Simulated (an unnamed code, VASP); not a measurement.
# Cross-check of MnSe between VASP and the unnamed code

Aim: how closely do two programs agree when they are given the same cell, functional and k mesh? The cell comes out of the VASP series on this material, whose earlier steps may have relaxed, scaled or displaced it; both programs get it as it stands.

Calculated with the unnamed code; plane waves, with VASP 6.6.1 beside it; relaxation of cell and atoms at LDA, DFT+U.

## 1. The structure

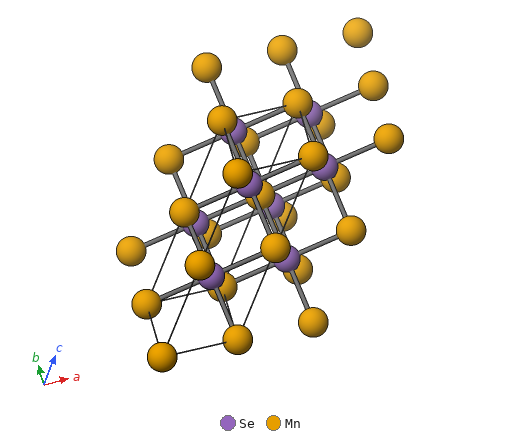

Start, viewed from a free direction; selenium purple, manganese orange. 2×2×1 cells are drawn. Bonds to atoms that aren't drawn are left out. Some periodic images of atoms are drawn too.

## 2. The unnamed code: relaxation of cell and atoms, LDA, DFT+U

The unnamed code runs on its default PAW (the set named soft_2) files.

The relaxed volume is the usual yardstick between codes: its relative difference is about their pressure difference at one cell divided by the bulk modulus.

Input file input.yaml:

```yaml
crystal:
  lattice:
    - [0.0, 2.6797211997, 2.6797211997]
    - [2.6797211997, 0.0, 2.6797211997]
    - [5.3480608082, 5.3480608082, 0.0113815912]
  atoms:
    - { symbol: Se, position: [0.5, 0.5, 0.25] }
    - { symbol: Se, position: [0.5, 0.5, 0.75] }
    - { symbol: Mn, position: [0.0, 0.0, 0.0], spin: 4.0 }
    - { symbol: Mn, position: [0.0, 0.0, 0.5], spin: -4.0 }
hamiltonian:
  xc: lda
  pseudopotentials: { kind: paw }
  hubbard: { sites: [{ species: Mn, l: d, u_eff: 3.9 }] }
magnetization:
  spin_polarized: true
kpoints:
  mp_grid: { grid: [8, 8, 8] }
scf:
  occupations: { method: gaussian, width: 0.03 }
relax:
  f_tol: 0.01
  max_steps: 60
  cell: { stress_tol: 0.05 }
output:
  forces: true
  stress: true
```

Launch:

```sh
> dft run input.yaml --threads 4 --pin off --max-ram 9216MiB --backend cpu --events-out ev --progress --plain --runs-dir out
```

Numbers of over 12 decimals in the logs are rounded to 6 here.

Output:

```text
Se: projections on atomic orbitals take those of the free atom [Ar] 3d10 4s2 4p4, of charge +0.00 (hamiltonian.pseudopotentials.projection_atoms); the dataset's partial waves leave at most 2.3e-6 of an orbital's norm unspanned inside its sphere
Mn: projections on atomic orbitals take those of the free atom [Ne] 3s2 3p6 3d5 4s2, of charge +0.00 (hamiltonian.pseudopotentials.projection_atoms); the dataset's partial waves leave at most 9.0e-7 of an orbital's norm unspanned inside its sphere
Engine: dft, x86_64-unknown-linux-gnu
Pseudopotentials: kind: paw
Pseudopotential: Se, paw, valence charge 16, recommended cutoff 420 eV (normal), Se.paw
Pseudopotential: Mn, paw, valence charge 15, recommended cutoff 420 eV (normal), Mn.paw
Functional definition: SPW92
  exchange = slater_x
  correlation = pw_c
Crystal: 4 atoms, lattice volume = 76.726 Å³
Basis set: ecut = 420 eV, 1491 PW (Γ)
Bands: 42, of which v1, the nominal top of the filled ones, is band 31 counted from 1 (30 counted from 0)
Symmetry: 12 space group operations
Space group: R-3m (ITA 166), of the structure as read, at distance tolerance 4.2e-5 Å
Magnetic group: BNS 166.102 (UNI 1332), of the structure as read, at distance tolerance 4.2e-5 Å
k-points: 65 of 512
Non-local potential: Se, projectors of the file, l = 0: 2, l = 1: 2, l = 2: 3, l = 3: 1
Non-local potential: Mn, projectors of the file, l = 0: 3, l = 1: 2, l = 2: 3, l = 3: 1
PAW form: soft (Blöchl's): semilocal exchange-correlation on the pseudo side does not see the compensation charge
PAW frozen core: Se, regenerated for the run's functional, and the local potential with it (the file was generated under x = pbe(κ = 0.804, μ = 0.219515), c = pbe(β = 0.066725))
PAW frozen core: Mn, regenerated for the run's functional, and the local potential with it (the file was generated under x = pbe(κ = 0.804, μ = 0.219515), c = pbe(β = 0.066725))
PAW one-centre angular grid: Se, 590 points (default); XC on 64 Gauss nodes
PAW one-centre angular grid: Mn, 590 points (default); XC on 64 Gauss nodes
Initial density: superposition of atomic densities (chi_scale 0.1, normalization cell, long waves kept (reshape's long-wave potential 0.00 eV rms))
Starting moments: Σ|m| = 8 μB on 2 of 4 sites
Starting magnetic order: antiferromagnet; a translation exchanges its spin sublattices: spin-degenerate at every k-point
Initial wavefunctions: pseudopotential atomic-orbital guess
Functional: x = slater, c = lda
SCF iter   1: F=—  HF=-18452.053031 eV  |F-HF|=—  |Δ(HF+E_count)|=         —  Δρ=1.07e-1 (↑1.07e-1 ↓1.07e-1)  dr2=3.87e1  dr2_m=1.06e-1  M=0.000 μB ∫|m|=7.155 μB  β_m=0.30  ethr=3.10e-3  ⟨swp⟩=4.7  Hψ=9309  notcnv=0
preconditioner: auto → Kerker (q_TF=auto, 2.633 Å⁻¹)  [metal: Δε(μ)=0.004 eV  Ē_g=9.348 eV  σ=0.030 eV  W_gap=0.07  n_scr=28 (ndim 8)  ℏωp=21.6 eV  f_vac=0.000  D(μ)=5.13/eV (n_scr^D=60)]
spin=Collinear: Kerker preconditioning applied to the charge; magnetization (m = ρ↑ − ρ↓) channel mixes plain (no charge-response kernel on spin).
SCF iter   2: F=—  HF=-18447.396625 eV  |F-HF|=—  |Δ(HF+E_count)|=    4.66e0  Δρ=4.43e-2 (↑4.43e-2 ↓4.43e-2)  dr2=1.06e0  dr2_m=1.17e0  M=0.000 μB ∫|m|=8.832 μB  β_m=1.00  ethr=3.10e-3  ⟨swp⟩=3.8  Hψ=6267  notcnv=0  defer=269
preconditioner: auto → Resta (q_TF=auto, 2.633 Å⁻¹)  ε∞=6.3  [insulator: Δε(μ)=0.703 eV  Ē_g=9.388 eV  σ=0.030 eV  W_gap=1.00  n_scr=28 (ndim 8)  ℏωp=21.6 eV  f_vac=0.000  D(μ)=0.00/eV (n_scr^D=0)  ε∞_Penn≈6.3]
spin=Collinear: Resta preconditioning applied to the charge; magnetization (m = ρ↑ − ρ↓) channel mixes plain (no charge-response kernel on spin).
SCF iter   3: F=—  HF=-18447.233642 eV  |F-HF|=—  |Δ(HF+E_count)|=   1.63e-1  Δρ=1.35e-2 (↑1.35e-2 ↓1.35e-2)  dr2=3.78e-1  dr2_m=2.69e-2  M=0.000 μB ∫|m|=9.015 μB  β_m=1.00  ethr=1.70e-3  ⟨swp⟩=2.1  Hψ=3675  notcnv=0  defer=297
SCF iter   4: F=—  HF=-18447.275178 eV  |F-HF|=—  |Δ(HF+E_count)|=   4.15e-2  Δρ=5.62e-3 (↑5.62e-3 ↓5.62e-3)  dr2=2.94e-2  dr2_m=1.45e-2  M=0.000 μB ∫|m|=9.176 μB  β_m=0.30  ethr=6.10e-4  ⟨swp⟩=3.0  Hψ=5138  notcnv=0  defer=297
Mixer restart at iter 4: flushing history
spin-set hold released at iteration 4 (site moments contracting): the magnetisation degrees of freedom join the quasi-Newton model from the next iteration; the mixer history was flushed
SCF iter   5: F=—  HF=-18447.380363 eV  |F-HF|=—  |Δ(HF+E_count)|=   1.05e-1  Δρ=4.98e-3 (↑4.98e-3 ↓4.98e-3)  dr2=2.50e-2  dr2_m=1.15e-2  M=0.000 μB ∫|m|=9.204 μB  β_m=0.65  ethr=4.75e-5  ⟨swp⟩=2.4  Hψ=3707  notcnv=0  defer=277
SCF iter   6: F=—  HF=-18447.490877 eV  |F-HF|=—  |Δ(HF+E_count)|=   1.11e-1  Δρ=2.19e-3 (↑2.19e-3 ↓2.19e-3)  dr2=3.17e-3  dr2_m=1.81e-3  M=0.000 μB ∫|m|=9.271 μB  β_m=0.61  ethr=4.04e-5  ⟨swp⟩=3.0  Hψ=5216  notcnv=0  defer=277
SCF iter   7: F=—  HF=-18447.490055 eV  |F-HF|=—  |Δ(HF+E_count)|=   8.22e-4  Δρ=6.37e-4 (↑6.37e-4 ↓6.37e-4)  dr2=1.61e-4  dr2_m=2.29e-4  M=0.000 μB ∫|m|=9.275 μB  β_m=0.74  ethr=5.11e-6  ⟨swp⟩=2.1  Hψ=5585  notcnv=0  defer=271
SCF iter   8: F=—  HF=-18447.490297 eV  |F-HF|=—  |Δ(HF+E_count)|=   2.42e-4  Δρ=1.34e-4 (↑1.34e-4 ↓1.34e-4)  dr2=1.77e-5  dr2_m=5.12e-6  M=0.000 μB ∫|m|=9.273 μB  β_m=0.87  ethr=2.59e-7  ⟨swp⟩=2.0  Hψ=4468  notcnv=0  defer=271
[...]
spin=Collinear: Kerker preconditioning applied to the charge; magnetization (m = ρ↑ − ρ↓) channel mixes plain (no charge-response kernel on spin).
SCF iter   2: F=—  HF=-18447.109809 eV  |F-HF|=—  |Δ(HF+E_count)|=    4.60e0  Δρ=4.01e-2 (↑4.01e-2 ↓4.01e-2)  dr2=1.00e0  dr2_m=9.34e-1  M=0.000 μB ∫|m|=8.822 μB  β_m=1.00  ethr=3.10e-3  ⟨swp⟩=4.0  Hψ=6298  notcnv=0  defer=269
preconditioner: auto → Resta (q_TF=auto, 2.629 Å⁻¹)  ε∞=6.3  [insulator: Δε(μ)=0.736 eV  Ē_g=9.326 eV  σ=0.030 eV  W_gap=1.00  n_scr=28 (ndim 8)  ℏωp=21.5 eV  f_vac=0.000  D(μ)=0.00/eV (n_scr^D=0)  ε∞_Penn≈6.3]
spin=Collinear: Resta preconditioning applied to the charge; magnetization (m = ρ↑ − ρ↓) channel mixes plain (no charge-response kernel on spin).
SCF iter   3: F=—  HF=-18446.903464 eV  |F-HF|=—  |Δ(HF+E_count)|=   2.06e-1  Δρ=1.34e-2 (↑1.34e-2 ↓1.34e-2)  dr2=3.42e-1  dr2_m=2.64e-2  M=0.000 μB ∫|m|=9.044 μB  β_m=1.00  ethr=1.61e-3  ⟨swp⟩=2.6  Hψ=3740  notcnv=0  defer=294
SCF iter   4: F=—  HF=-18447.117989 eV  |F-HF|=—  |Δ(HF+E_count)|=   2.15e-1  Δρ=5.04e-3 (↑5.04e-3 ↓5.04e-3)  dr2=1.59e-2  dr2_m=1.35e-2  M=0.000 μB ∫|m|=9.192 μB  β_m=0.30  ethr=5.51e-4  ⟨swp⟩=3.0  Hψ=5145  notcnv=0  defer=294
Mixer restart at iter 4: flushing history
spin-set hold released at iteration 4 (site moments contracting): the magnetisation degrees of freedom join the quasi-Newton model from the next iteration; the mixer history was flushed
SCF iter   5: F=—  HF=-18447.303214 eV  |F-HF|=—  |Δ(HF+E_count)|=   1.85e-1  Δρ=4.47e-3 (↑4.47e-3 ↓4.47e-3)  dr2=1.95e-2  dr2_m=9.56e-3  M=0.000 μB ∫|m|=9.223 μB  β_m=0.65  ethr=2.57e-5  ⟨swp⟩=2.7  Hψ=5034  notcnv=0  defer=286
SCF iter   6: F=—  HF=-18447.494369 eV  |F-HF|=—  |Δ(HF+E_count)|=   1.91e-1  Δρ=2.75e-3 (↑2.75e-3 ↓2.75e-3)  dr2=5.98e-3  dr2_m=2.58e-3  M=0.000 μB ∫|m|=9.283 μB  β_m=0.58  ethr=2.57e-5  ⟨swp⟩=2.7  Hψ=5051  notcnv=0  defer=286
SCF iter   7: F=—  HF=-18447.491594 eV  |F-HF|=—  |Δ(HF+E_count)|=   2.77e-3  Δρ=7.89e-4 (↑7.89e-4 ↓7.89e-4)  dr2=2.37e-4  dr2_m=3.58e-4  M=0.000 μB ∫|m|=9.292 μB  β_m=0.77  ethr=9.65e-6  ⟨swp⟩=2.4  Hψ=5626  notcnv=0  defer=271
SCF iter   8: F=—  HF=-18447.491944 eV  |F-HF|=—  |Δ(HF+E_count)|=   3.50e-4  Δρ=1.04e-4 (↑1.04e-4 ↓1.04e-4)  dr2=1.49e-5  dr2_m=1.48e-6  M=0.000 μB ∫|m|=9.291 μB  β_m=0.89  ethr=3.83e-7  ⟨swp⟩=2.0  Hψ=4800  notcnv=0  defer=271
SCF iter   9: F=—  HF=-18447.491945 eV  |F-HF|=—  |Δ(HF+E_count)|=   1.59e-6  Δρ=1.95e-5 (↑1.95e-5 ↓1.95e-5)  dr2=6.42e-7  dr2_m=7.50e-8  M=0.000 μB ∫|m|=9.291 μB  β_m=0.94  ethr=2.40e-8  ⟨swp⟩=2.0  Hψ=3211  notcnv=0  defer=271
SCF iter  10: F=—  HF=-18447.491946 eV  |F-HF|=—  |Δ(HF+E_count)|=   3.21e-7  Δρ=6.11e-6 (↑6.11e-6 ↓6.11e-6)  dr2=1.62e-7  dr2_m=3.95e-10  M=0.000 μB ∫|m|=9.291 μB  β_m=0.84  ethr=1.61e-10  ⟨swp⟩=4.0  Hψ=7529  notcnv=0
SCF iter  11: F=-18447.491946 eV  HF=-18447.491946 eV  |F-HF|=8.02e-9  |Δ(HF+E_count)|=   1.10e-7  Δρ=4.49e-6 (↑4.49e-6 ↓4.49e-6)  dr2=3.54e-8  dr2_m=2.34e-9  M=0.000 μB ∫|m|=9.291 μB  ethr=1.61e-10  ⟨swp⟩=3.8  Hψ=6940  notcnv=0
SCF 1 converged in 11 iterations: F = -18447.491946 eV  dr2 = 3.54e-8
a single-point calculation of the run's input, under the relaxation's own `scf.mixing.negative_modes` where the relaxation goes by `scf.lower_state_search: light` itself or types `scf.max_iter`, was made at the relaxed geometry, from the atoms, in 11 SCF iterations in all. It converged +0.0 meV from the relaxation's final energy, with moments (0.00, 0.00, 4.38, -4.38 Bohr magnetons, atom by atom), which does not count as lower, and the relaxation's result stands. No further magnetic order was relaxed to its end, and one can end lower (see `relax.adjacent_minimum`).
SCF converged after 5 iterations
Magnetization: 0.0000 μB (31.0000 up, 31.0000 down)
Absolute magnetization: 9.2954 μB (∫|ρ↑−ρ↓|, with the PAW one-centre terms)
Spin contamination: 4.8939 ħ² per cell (⟨S²⟩ above its minimum at these occupations)
Per-site moments (μB) at R_I (Å): [(-1.3107600599516198e-15, 1.107677), (1.3152709280699818e-15, 1.107677), (4.383962, 1.107677), (-4.383962, 1.107677)]
Free energy (F): -18447.491946 eV
Harris-Foulkes:  -18447.491946 eV  (|F-HF|=0.00e0)
Internal energy: -18447.491946 eV  (E = F + TS)
E sigma→0 (E₀):  -18447.491946 eV
Fermi energy:    11.570849 eV
--- Per-component energies (eV) ---
  E_band       = -1294.016607
  E_kinetic    = 838.407571
  E_local      = -8685.036165  (includes V_loc(G=0)·N_el)
  E_nonlocal   = -665.496474
  E_hartree    = 3952.666819
  E_xc         = -428.183982
  E_vxc        = -481.350430  (∫ρ·V_xc dr)
  E_hubbard    = 1.393341  (on-site DFT+U / exact-exchange correction)
  E_vhub       = -18.030496  (the Hubbard potential's part of the band-sum identity)
  E_paw        = -6150.989679  (= ΣΔE_a)
  E_vpaw       = -187.842713  (= ΣTr[D̂ρ^β])
  E_aug_tail   = -0.001141  (compensation charges beyond the density's cutoff)
  E_ewald      = -7315.454865
  E_core_change = 5.202631  (= ΣΔE_core)
  E_smearing   = -0.000000  (= −TS)
  E_closure    = 0.000000  (closes the sum)
  Σ components = -18447.491946   (vs F -18447.491946, Δ=0.00e0)
--- Forces (eV/Å), atoms counted from 1 ---
  atom   1  Se    -0.00000000    -0.00000000     0.00000000
  atom   2  Se     0.00000000     0.00000000    -0.00000000
  atom   3  Mn    -0.00000000    -0.00000000     0.00000000
  atom   4  Mn     0.00000000     0.00000000     0.00000000
  max |Σ_I F_I| component: 2.10e-29 eV/Å
--- Stress (GPa, compression-positive) ---
       -0.002345      -0.000788       0.000788
       -0.000788      -0.002345       0.000788
        0.000788       0.000788      -0.002345
  P = ⅓ Tr σ = -0.0023 GPa (-0.023 kbar)
--- Relaxed structure (3 steps of the walk, 3 accepted, 1 SCFs on fresh bases) ---
  F+E_penalty+E_count = -18447.49194561 eV   max|allowed force component| = 5.259e-30 eV/Å   (the final SCF, on the basis selected at the relaxed cell)
  cell:  # Å, volume = 77.4502 Å³
    - [6.505213034913027e-19, 2.688874, 2.688874]
    - [2.688874, 3.2526065174565133e-19, 2.688874]
    - [5.363339967566, 5.363339967566, 0.014409]
  atoms:
    - { symbol: Se, position: [0.500000, 0.500000, 0.250000] }
    - { symbol: Se, position: [0.500000, 0.500000, 0.750000] }
    - { symbol: Mn, position: [0, 0, 0] }
    - { symbol: Mn, position: [0, 0, 0.5] }
```

The job ended after 11 s (4 threads of Intel Xeon 6975P-C (Granite Rapids), shared host; peak memory 0.81 GiB; 38 s of CPU time).

(Continued in part 2 of 2.)

[Lines on the potential files, build, host, timing and source positions are cut from VASP's logs without a mark.]

[Logs are printed without paths, hosts, clocks, repeated set-up lines and the standing remarks that a program may print on its own settings, such as how far it seeks lower states.]

[Hosts, paths, dates, database ids (printed as entryN), source tags and the programs' standing remarks are cut or masked in the printed files.]
